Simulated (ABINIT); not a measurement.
# Excitons of PbO (P4/nmm): kernels and approximations, part 3 of 3

Aim: follow the lowest exciton of PbO (P4/nmm) as the mesh is refined.

ABINIT 10.8.3; PBE and many-body steps on it, plane waves. Known limits of the many-body steps: not at the basis limit; no spin-orbit coupling; coarse k mesh; bindings not settled in the k mesh.

So far. Step 11 (Empty states on the mesh, 6×6×4 mesh, 44 bands): On this mesh the gap is 1.293 eV.

The database entry behind the starting cell differs from later determinations by our own check (c about 1 % long), so it need not match the best structure at ambient conditions.

### 13. Window without empty bands

Level of this step: Bethe-Salpeter equation on PBE with a scissors shift, plane waves, norm-conserving pseudopotentials (ABINIT).

The input, run.abi:

```
acell 3*1.0 Angstrom
rprim 
  3.960000000000 0.000000000000 0.000000000000
  0.000000000000 3.960000000000 0.000000000000
  0.000000000000 0.000000000000 5.070000000000
ntypat 2
znucl 82 8
natom 4
typat 1 1 2 2
xred 
  0.000000000000 0.500000000000 0.238990104021
  0.500000000000 0.000000000000 0.761009895979
  0.000000000000 0.000000000000 0.000000000000
  0.500000000000 0.500000000000 0.000000000000
pp_dirpath "pseudos"
pseudos "Pb.upf, O.upf"
ecut 42
ngkpt 4 4 2
nshiftk 1
shiftk 0 0 0
kptopt 1
chksymbreak 0
istwfk *1
occopt 1
irdwfk 1
optdriver 99
bs_calctype 1
mbpt_sciss 0.004 eV
bs_loband 25
nband 28
bs_exchange_term 1
bs_coulomb_term 11
bs_coupling 0
bs_algorithm 1
bs_freq_mesh 0 5 0.05 eV
zcut 0.15 eV
ecuteps 3.6
ecutwfn 21
inclvkb 2
irdscr 1
indata_prefix "in"
outdata_prefix "out"
tmpdata_prefix "tmp"
```

Launch:

```
> OMP_NUM_THREADS=1 mpirun -n 4 abinit run.abi > log
```

Numbers of over 12 decimals in the logs are rounded to 6 here.

Log:

```text
.Version 10.8.3 of ABINIT. v10.8.2 released Aug 2026.

 Symmetries : space group P4/n m m (#129); Bravais tP (primitive tetrag.)
================================================================================
 Values of the parameters that define the memory need of the present run
     intxc =       0    ionmov =       0      iscf =       7    lmnmax =       7
     lnmax =       7     mgfft =      40  mpssoang =       4    mqgrid =    3001
     natom =       4  nloc_mem =       1    nspden =       1   nspinor =       1
    nsppol =       1      nsym =      16    n1xccc =    2501    ntypat =       2
    occopt =       1   xclevel =       2
-    mband =          28        mffmem =           1         mkmem =           3
       mpw =        2483          nfft =       40960          nkpt =          12
================================================================================
  Rough estimation (10% accuracy) of disk space for files :
================================================================================

--------------------------------------------------------------------------------
------------- Echo of variables that govern the present computation ------------
--------------------------------------------------------------------------------
 -outvars: echo values of preprocessed input variables --------
            acell      1.8897261259E+00  1.8897261259E+00  1.8897261259E+00 Bohr

     bs_algorithm           1
     bs_freq_mesh      0.00000000E+00  1.83746611E-01  1.83746611E-03 Hartree
        bs_loband          25
      chksymbreak           0
             ecut      2.10000000E+01 Hartree
          ecuteps      3.60000000E+00 Hartree
          ecutwfn      2.10000000E+01 Hartree
-          fftalg         312
           irdscr           1
[...]
12 -101130 3 -1 1692                          pspcod,pspxc,lmax,lloc,mmax
     nproj     2     2     2     1
  pspatm : epsatm=   27.21822286
         --- l  ekb(1:nproj) -->
[...]
3    9.337611
 pspatm: atomic psp has been read  and splines computed

- O Generated using ONCVPSP code by D. R. Hamann
-  8.00000   6.00000  171031                  znucl, zion, pspdat
12 -101130 2 -1 936                           pspcod,pspxc,lmax,lloc,mmax
     nproj     2     2     1     0
  pspatm : epsatm=    6.17005460
         --- l  ekb(1:nproj) -->
             0    7.236699    0.997689
             1   -5.226880   -1.288032
             2   -1.331955
 pspatm: atomic psp has been read  and splines computed

   3.73948708E+03                                ecore*ucvol(ha*bohr**3)
--------------------------------------------------------------------------------

 ==== K-mesh for the wavefunctions ====
 Number of points in the irreducible wedge :    12
 Reduced coordinates and weights :

     1)     0.00000000E+00  0.00000000E+00  0.00000000E+00       0.03125
     2)     2.50000000E-01  0.00000000E+00  0.00000000E+00       0.12500
     3)     5.00000000E-01  0.00000000E+00  0.00000000E+00       0.06250
[...]
Together with 16 symmetry operations and time-reversal symmetry
 yields    32 points in the full Brillouin Zone.

 ==== Q-mesh for the screening function ====
 Number of points in the irreducible wedge :    12
 Reduced coordinates and weights :

[...]
11)     5.00000000E-01  2.50000000E-01  5.00000000E-01       0.12500
    12)     5.00000000E-01  5.00000000E-01  5.00000000E-01       0.03125

 Together with 16 symmetry operations and time-reversal symmetry
 yields    32 points in the full Brillouin Zone.

--- !ERROR
message: |
    BSp%nbnds cannot be smaller than homo
    while BSp%nbnds = 28 and Dtset%nelect =    56.00

--- !ERROR
message: |
    BSp%nbnds cannot be smaller than homo
    while BSp%nbnds = 28 and Dtset%nelect =    56.00

--- from the log ---
BSp%nbnds cannot be smaller than homo
    while BSp%nbnds = 28 and Dtset%nelect =    56.00
```

The job ended after 3.1 s (4 MPI ranks of AMD EPYC 7R43, shared host; peak memory 0.23 GiB).

The run stopped with an error after 3.1 s.

The program's words: BSp%nbnds cannot be smaller than homo while BSp%nbnds = 28 and Dtset%nelect =    56.00

The fault put into this input: window without empty bands.

### 14. The runs together

Times are wall times on 4 MPI ranks of AMD EPYC 7R43, shared host, good to a factor of about two.

```
                           run   mesh  transitions  broadening (eV)  direct gap (eV)  lowest state (eV)  binding (eV)  mesh cell's term (eV)  tallest peak (eV)  height     time
                      excitons  4×4×2         1344             0.15            2.119              1.715         0.403                  0.462               3.20    18.2     57 s
    triplet (no exchange term)  4×4×2          480             0.15            2.119              1.711         0.407                  0.462                  -       -     12 s
           beyond Tamm-Dancoff  4×4×2          480             0.15            2.119              1.720         0.399                  0.462               3.20    16.4     20 s
               model screening  4×4×2         1344             0.15            2.119                  -             -                  0.462               3.20    18.1     49 s
denser, shifted k mesh (4×4×4)  4×4×4         2688             0.15            2.315                  -             -                  0.367               3.25    16.4  3.1 min
denser, shifted k mesh (6×6×4)  6×6×4         6048             0.15            2.255                  -             -                  0.280               3.05    15.9   17 min
```

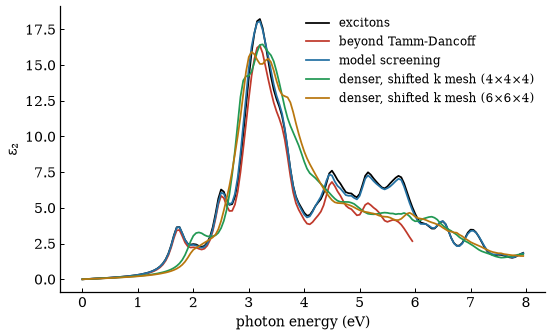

The spectra of the runs.

### 15. Outcome

```yaml
excitons: lowest state 1.715 eV (not settled in the k mesh)
triplet_no_exchange_term: lowest state 1.711 eV (not settled in the k mesh)
beyond_tamm_dancoff: lowest state 1.720 eV (not settled in the k mesh)
model_screening: tallest peak 3.2 eV
denser_shifted_k_mesh_4x4x4: tallest peak 3.2 eV
denser_shifted_k_mesh_6x6x4: tallest peak 3.0 eV
```

What this shows: On the 4×4×2 mesh the lowest exciton lies at 1.715 eV, 0.403 eV below the direct gap; one cell of the mesh carries a screened Coulomb term of 0.46 eV by a cubic estimate, rough for this lattice, so this binding is not shown settled. Triplet (no exchange term), against «excitons (4×4×2)»: the lowest state stays within 0.01 eV (keys changed: bs_loband, nband, bs_exchange_term and bs_freq_mesh). Triplets are dark. Beyond Tamm-Dancoff, against «excitons (4×4×2)»: the lowest state stays within 0.01 eV (keys changed: bs_loband, nband, bs_coupling and bs_freq_mesh). Model screening, against «excitons (4×4×2)»: the tallest peak stays (keys changed: bs_coulomb_term, bs_algorithm, irdscr, mdf_epsinf, irdden, bs_haydock_niter and bs_haydock_tol). Denser, shifted k mesh (4×4×4), against «model screening (4×4×2)»: the tallest peak goes from 3.20 eV to 3.25 eV (keys changed: ngkpt, shiftk, kptopt and ecuteps). Denser, shifted k mesh (6×6×4), against «denser, shifted k mesh (4×4×4)»: the tallest peak goes from 3.25 eV to 3.05 eV (keys changed: ngkpt). For «beyond Tamm-Dancoff» the program prints the energy to 0.01 eV alone, so further digits and smaller shifts mean nothing. A rigid shift treats all transitions alike. In the G0W0 table the openings from the upper filled bands to the empty bands at the same k run from −0.06 to +0.55 eV (median +0.45), where the shift is +0.004 eV, so peaks stand off by such differences. Lines within a few meV of each other can be one level split by numerical noise, or distinct levels. Screening is static and electronic alone, and only transitions inside the band window count. The 4×4×2 mesh is coarse for this cell, which bears on the long-range parts of exchange and screening. Where an edge is built on 6p states of lead, bismuth or thallium, scalar-relativistic gaps usually stand too wide, by a few tenths to over one eV. The many-body steps are scalar-relativistic: spin-orbit coupling is not in them.

[Paths, hosts, dates, memory and timing lines, banners, echoed tables and standing remarks are left out of the program output.]

[Logs are printed without paths, hosts, clocks, repeated set-up lines and the standing remarks that a program may print on its own settings, such as how far it seeks lower states.]

[Runs of the session that timed out or met a known fault of the program may be left out.]

[Hosts, paths, dates, database ids (printed as entryN), source tags and the programs' standing remarks are cut or masked in the printed files.]

[G0W0 gaps are taken among the corrected bands and points alone; a level outside them can change the order at an edge.]

[Where the unnamed code stands beside ABINIT at settings called matched, ABINIT's density can come from a denser mesh and the files from another edition; pairs whose starting gaps differed by over 0.03 eV were left out, so agreement reads better than it is.]
